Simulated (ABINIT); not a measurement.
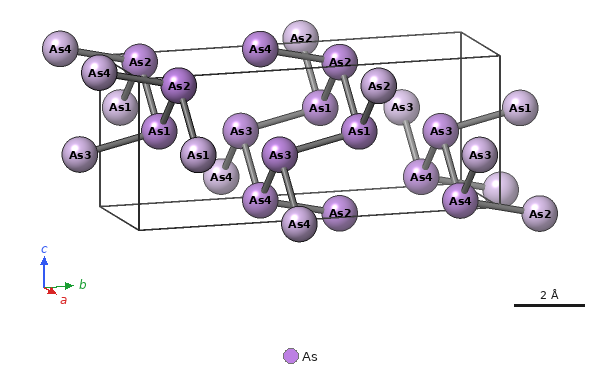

Fig. 1: The structure as given in the input (ball-and-stick view of the cell 2 times as large as that of the calculation, set on its symmetry axes, seen slightly off an axis; neighbours outside the cell are drawn fainter; atoms are numbered from 1 in the order of the input). An atom can appear more than once, as a periodic image. Near neighbours in the periodic cell (some may lie outside the picture): As has 3 As at 2.48 to 2.49 Å.

As: optical-spectrum calculation (part 1 of 2)

As (4 atoms in the cell), computed with Kohn-Sham DFT of a periodic cell, LDA, PseudoDojo NC SR LDA v0.4.1 standard, no spin polarisation (ABINIT 10.8.3).

The structure derives from an entry of the Crystallography Open Database.

## The input
```
# Datasets
ndtset 3

# Pseudopotentials
pp_dirpath "./"
pseudos "As.upf"

# Structure
acell 10.9507346227 10.9507346227 8.4470757771
rprim
     0.3149332256    -0.9491138306     0.0000000000
     0.3149332256     0.9491138306     0.0000000000
     0.0000000000     0.0000000000     1.0000000000
ntypat 1
znucl 33
natom 4
typat 1 1 1 1
chkprim 0
chksymtnons 0
tolsym 1.0e-6
xred
   0.3900000000   0.6100000000   0.5600000000
   0.8900000000   0.1100000000   0.9400000000
   0.6100000000   0.3900000000   0.4400000000
   0.1100000000   0.8900000000   0.0600000000

# Plane-wave basis
ecut 1088.455450 eV

# k points
ngkpt 8 8 8
nshiftk 1
shiftk 0.0 0.0 0.0
istwfk *1

# Exchange and correlation
ixc 7

# Bands and occupations
occopt 1

# SCF cycle
nstep 80
diemac 6.0

# Output
iomode 3
prteig 0
prtebands 0

# Dataset 1: ground state
nband1 30
tolvrs1 1.0e-12
prtden1 1
prtwf1 0
kptopt1 1

# Dataset 2: empty bands at fixed density
iscf2 -2
getden2 1
nband2 40
nbdbuf2 4
tolwfr2 1.0e-12
nstep2 120
prtden2 0
kptopt2 1

# Dataset 3: wave functions and velocity matrix elements in the full zone
optdriver3 8
wfk_task3 "wfk_optics_fullbz"
getwfk3 2
nband3 36
kptopt3 1
prtevk3 1
inclvkb3 2
```

## File optic.abi
```
&FILES
 ddkfile_1 = 'runo_DS3_1_EVK.nc',
 ddkfile_2 = 'runo_DS3_2_EVK.nc',
 ddkfile_3 = 'runo_DS3_3_EVK.nc',
 wfkfile = 'runo_DS3_WFK.nc'
/
&PARAMETERS
 broadening = 0.003675,
 domega = 0.002,
 maxomega = 0.8,
 scissor = 0.000000,
 tolerance = 0.002
/
&COMPUTATIONS
 num_lin_comp = 3,
 lin_comp = 11,22,33,
 num_nonlin_comp = 0
/
```

Machine: 4 threads of Intel Xeon @ 2.90GHz (Ice Lake), 32 GiB of memory available, shared host.

Command:
```bash
mpirun --bind-to none -np 4 abinit run.abi > log 2>&1
optic optic.abi > optic.log 2>&1
```

## Output
```
.Version 10.8.3 of ABINIT
 DATASET    1 : space group Cm c a (# 64); Bravais oC (1-face-center ortho.)
================================================================================
 Values of the parameters that define the memory need for DATASET  1.
     intxc =       0    ionmov =       0      iscf =       7    lmnmax =       6
     lnmax =       6     mgfft =      64  mpssoang =       3    mqgrid =    3001
     natom =       4  nloc_mem =       1    nspden =       1   nspinor =       1
    nsppol =       1      nsym =       8    n1xccc =    2501    ntypat =       1
    occopt =       1   xclevel =       1
       mpw =        7356          nfft =      204800          nkpt =         105
================================================================================
================================================================================

 DATASET    2 : space group Cm c a (# 64); Bravais oC (1-face-center ortho.)
================================================================================
 Values of the parameters that define the memory need for DATASET  2.
     intxc =       0    ionmov =       0      iscf =      -2    lmnmax =       6
     lnmax =       6     mgfft =      64  mpssoang =       3    mqgrid =    3001
     natom =       4  nloc_mem =       1    nspden =       1   nspinor =       1
    nsppol =       1      nsym =       8    n1xccc =    2501    ntypat =       1
    occopt =       1   xclevel =       1
       mpw =        7356          nfft =      204800          nkpt =         105
================================================================================
================================================================================

 DATASET    3 : space group Cm c a (# 64); Bravais oC (1-face-center ortho.)
================================================================================
 Values of the parameters that define the memory need for DATASET  3.
     intxc =       0    ionmov =       0      iscf =       7    lmnmax =       6
     lnmax =       6     mgfft =      64  mpssoang =       3    mqgrid =    3001
     natom =       4  nloc_mem =       1    nspden =       1   nspinor =       1
    nsppol =       1      nsym =       8    n1xccc =    2501    ntypat =       1
    occopt =       1   xclevel =       1
       mpw =        7356          nfft =      204800          nkpt =         105
================================================================================
================================================================================

--------------------------------------------------------------------------------
------------- Echo of variables that govern the present computation ------------
--------------------------------------------------------------------------------
 -outvars: echo values of preprocessed input variables --------
            acell      1.0950734623E+01  1.0950734623E+01  8.4470757771E+00 Bohr
              amu      7.49215900E+01
          chkprim           0
      chksymtnons           0
           diemac      6.00000000E+00
             ecut      4.00000000E+01 Hartree
           getden1          0
           getden2          1
           getden3          0
           getwfk1          0
           getwfk2          0
           getwfk3          2
             iscf1          7
             iscf2         -2
             iscf3          7
                       outvar_i_n : Printing only first  50 k-points.
              ixc           7
           jdtset        1    2    3
                       outvar_i_n : Printing only first  50 k-points.
         kptrlatt        8    0    0      0    8    0      0    0    8
          kptrlen      5.51800028E+01
            natom           4
            nband1         30
            nband2         40
            nband3         36
           nbdbuf1          0
           nbdbuf2          4
           nbdbuf3          0
           ndtset           3
            ngfft          64      64      50
             nkpt         105
            nstep1         80
            nstep2        120
            nstep3         80
             nsym           8
           ntypat           1
        optdriver1          0
        optdriver2          0
        optdriver3          8
           prtden1          1
           prtden2          0
           prtden3          1
        prtebands           0
           prteig           0
           prtevk1          0
           prtevk2          0
           prtevk3          1
            prtwf1          0
            prtwf2          1
            prtwf3          1
            rprim      3.1493322560E-01 -9.4911383060E-01  0.0000000000E+00
                       3.1493322560E-01  9.4911383060E-01  0.0000000000E+00
                       0.0000000000E+00  0.0000000000E+00  1.0000000000E+00
          spgroup          64
           tolsym      1.00000000E-06
           tolvrs1     1.00000000E-12
           tolvrs2     0.00000000E+00
           tolvrs3     0.00000000E+00
           tolwfr1     0.00000000E+00
           tolwfr2     1.00000000E-12
           tolwfr3     0.00000000E+00
            typat      1  1  1  1
         wfk_task1          0
         wfk_task2          0
         wfk_task3          7
                       outvars : Printing only first  50 k-points.
           xangst      1.8249999987E+00  1.2099999992E+00  2.5031999983E+00
                       1.8249999987E+00 -4.2899999972E+00  4.2017999972E+00
                       1.8249999987E+00 -1.2099999992E+00  1.9667999987E+00
                       1.8249999987E+00  4.2899999972E+00  2.6819999982E-01
            xcart      3.4487501774E+00  2.2865686108E+00  4.7303624352E+00
                       3.4487501774E+00 -8.1069250748E+00  7.9402512305E+00
                       3.4487501774E+00 -2.2865686108E+00  3.7167133419E+00
                       3.4487501774E+00  8.1069250748E+00  5.0682454663E-01
             xred      3.9000000000E-01  6.1000000000E-01  5.6000000000E-01
                       8.9000000000E-01  1.1000000000E-01  9.4000000000E-01
                       6.1000000000E-01  3.9000000000E-01  4.4000000000E-01
                       1.1000000000E-01  8.9000000000E-01  6.0000000000E-02
            znucl       33.00000

================================================================================

 chkinp: Checking input parameters for consistency, jdtset=   1.

 chkinp: Checking input parameters for consistency, jdtset=   2.

 chkinp: Checking input parameters for consistency, jdtset=   3.

================================================================================
== DATASET  1 ==================================================================

--- !DatasetInfo
iteration_state: {dtset: 1, }
dimensions: {natom: 4, nkpt: 105, mband: 30, nsppol: 1, nspinor: 1, nspden: 1, mpw: 7356, }
cutoff_energies: {ecut:  40.0, pawecutdg:  -1.0, }
electrons: {nelect:   6.00000000E+01, charge:   0.00000000E+00, occopt:   1.00000000E+00, tsmear:   1.00000000E-02, }
meta: {optdriver: 0, ionmov: 0, optcell: 0, iscf: 7, paral_kgb: 0, }
...

 Exchange-correlation functional for the present dataset will be:
  LDA: Perdew-Wang 92 LSD fit to Ceperley-Alder data - ixc=7
  J.P.Perdew and Y.Wang, PRB 45, 13244 (1992)

 Real(R)+Recip(G) space primitive vectors, cartesian coordinates (Bohr,Bohr^-1):
 R(1)=  3.4487502-10.3934937  0.0000000  G(1)=  0.1449801 -0.0481070  0.0000000
 R(2)=  3.4487502 10.3934937  0.0000000  G(2)=  0.1449801  0.0481070  0.0000000
 R(3)=  0.0000000  0.0000000  8.4470758  G(3)=  0.0000000  0.0000000  0.1183842
 Unit cell volume ucvol=  6.0556348E+02 bohr^3
 Angles (23,13,12)=  9.00000000E+01  9.00000000E+01  1.43286435E+02 degrees

 getcut: wavevector=  0.0000  0.0000  0.0000  ngfft=  64  64  50
         ecut(hartree)=     40.000   => boxcut(ratio)=   2.05312

--- Pseudopotential description ------------------------------------------------
- pspini: atom type   1  psp file is ./As.upf
  33.00000  15.00000  180309                  znucl, zion, pspdat
12 -1012 2 -1 1326                            pspcod,pspxc,lmax,lloc,mmax
     nproj     2     2     2

   6.73208927E+03                                ecore*ucvol(ha*bohr**3)
--------------------------------------------------------------------------------

================================================================================

--- !BeginCycle
iteration_state: {dtset: 1, }
solver: {iscf: 7, nstep: 80, nline: 4, wfoptalg: 0, }
tolerances: {tolvrs: 1.00E-12, }
...

     iter   Etot(hartree)      deltaE(h)  residm     vres2
 ETOT  1  -411.85973135034    -4.119E+02 1.425E+00 4.624E+03
 ETOT  2  -422.98368809770    -1.112E+01 1.443E-01 6.562E+03
 ETOT  3  -423.72744338634    -7.438E-01 1.150E-01 1.409E+03
 ETOT  4  -423.80622125312    -7.878E-02 7.311E-03 7.411E+02
 ETOT  5  -423.87461391825    -6.839E-02 4.752E-03 1.155E+02
 ETOT  6  -423.88656527066    -1.195E-02 2.858E-03 7.343E+00
 ETOT  7  -423.88737856162    -8.133E-04 6.935E-04 3.257E-01
 ETOT  8  -423.88742200167    -4.344E-05 3.225E-04 3.328E-02
 ETOT  9  -423.88742899024    -6.989E-06 5.474E-05 3.208E-04
 ETOT 10  -423.88743008717    -1.097E-06 2.558E-05 1.903E-06
 ETOT 11  -423.88743048865    -4.015E-07 4.244E-06 6.513E-07
 ETOT 12  -423.88743068483    -1.962E-07 3.350E-06 7.802E-08
 ETOT 13  -423.88743080751    -1.227E-07 2.613E-06 4.103E-08
 ETOT 14  -423.88743089707    -8.956E-08 2.262E-06 3.036E-08
 ETOT 15  -423.88743096732    -7.025E-08 1.771E-06 4.998E-09
 ETOT 16  -423.88743102400    -5.669E-08 1.523E-06 2.821E-08
 ETOT 17  -423.88743107021    -4.620E-08 1.195E-06 1.436E-08
 ETOT 18  -423.88743110803    -3.783E-08 1.023E-06 3.830E-08
 ETOT 19  -423.88743113904    -3.101E-08 8.039E-07 1.520E-08
 ETOT 20  -423.88743116448    -2.544E-08 6.868E-07 5.155E-08
 ETOT 21  -423.88743118532    -2.084E-08 5.396E-07 4.736E-08
 ETOT 22  -423.88743120244    -1.712E-08 4.602E-07 5.158E-08
 ETOT 23  -423.88743121649    -1.405E-08 3.615E-07 3.304E-08
 ETOT 24  -423.88743122799    -1.150E-08 3.081E-07 9.151E-08
 ETOT 25  -423.88743123744    -9.449E-09 2.418E-07 7.499E-08
 ETOT 26  -423.88743124519    -7.745E-09 2.061E-07 1.515E-07
 ETOT 27  -423.88743125156    -6.371E-09 1.616E-07 8.665E-08
 ETOT 28  -423.88743125676    -5.207E-09 1.381E-07 9.373E-08
 ETOT 29  -423.88743126106    -4.294E-09 1.078E-07 1.099E-07
 ETOT 30  -423.88743126459    -3.531E-09 9.219E-08 1.042E-08
 ETOT 31  -423.88743126749    -2.897E-09 7.198E-08 5.861E-09
 ETOT 32  -423.88743126983    -2.342E-09 6.164E-08 5.991E-09
 ETOT 33  -423.88743127177    -1.942E-09 4.803E-08 8.696E-09
 ETOT 34  -423.88743127338    -1.606E-09 4.120E-08 1.259E-09
 ETOT 35  -423.88743127467    -1.294E-09 3.206E-08 2.453E-09
 ETOT 36  -423.88743127576    -1.087E-09 2.754E-08 2.746E-09
 ETOT 37  -423.88743127665    -8.957E-10 2.142E-08 2.780E-09
 ETOT 38  -423.88743127736    -7.066E-10 1.844E-08 5.435E-09
 ETOT 39  -423.88743127795    -5.900E-10 1.429E-08 1.961E-09
 ETOT 40  -423.88743127845    -4.974E-10 1.237E-08 1.298E-12
 ETOT 41  -423.88743127883    -3.866E-10 9.544E-09 3.196E-11
 ETOT 42  -423.88743127917    -3.398E-10 8.292E-09 1.115E-11
 ETOT 43  -423.88743127944    -2.697E-10 6.379E-09 5.199E-11
 ETOT 44  -423.88743127966    -2.187E-10 5.564E-09 1.584E-11
 ETOT 45  -423.88743127986    -1.965E-10 4.268E-09 1.881E-11
 ETOT 46  -423.88743128000    -1.361E-10 3.738E-09 6.840E-12
 ETOT 47  -423.88743128012    -1.205E-10 2.856E-09 1.494E-10
 ETOT 48  -423.88743128022    -1.010E-10 2.513E-09 2.799E-11
 ETOT 49  -423.88743128031    -9.049E-11 1.915E-09 7.572E-12
 ETOT 50  -423.88743128038    -7.674E-11 1.691E-09 2.885E-11
 ETOT 51  -423.88743128043    -4.218E-11 1.284E-09 3.822E-11
 ETOT 52  -423.88743128048    -5.383E-11 1.138E-09 1.167E-10
 ETOT 53  -423.88743128052    -3.706E-11 8.615E-10 1.238E-11
 ETOT 54  -423.88743128054    -2.478E-11 7.682E-10 4.886E-11
 ETOT 55  -423.88743128058    -4.155E-11 5.739E-10 1.000E-08
 ETOT 56  -423.88743128061    -2.325E-11 5.146E-10 2.814E-11
 ETOT 57  -423.88743128062    -8.299E-12 3.887E-10 5.686E-11
 ETOT 58  -423.88743128063    -9.720E-12 3.490E-10 5.232E-12
 ETOT 59  -423.88743128065    -2.035E-11 2.617E-10 3.202E-11
 ETOT 60  -423.88743128064     8.811E-12 2.359E-10 3.899E-13
```

Time and hardware: the ABINIT run behind this (4 atoms in its input) took 28 min on 4 MPI ranks of Intel Xeon Platinum 8375C (Ice Lake). The machine was shared with other jobs.
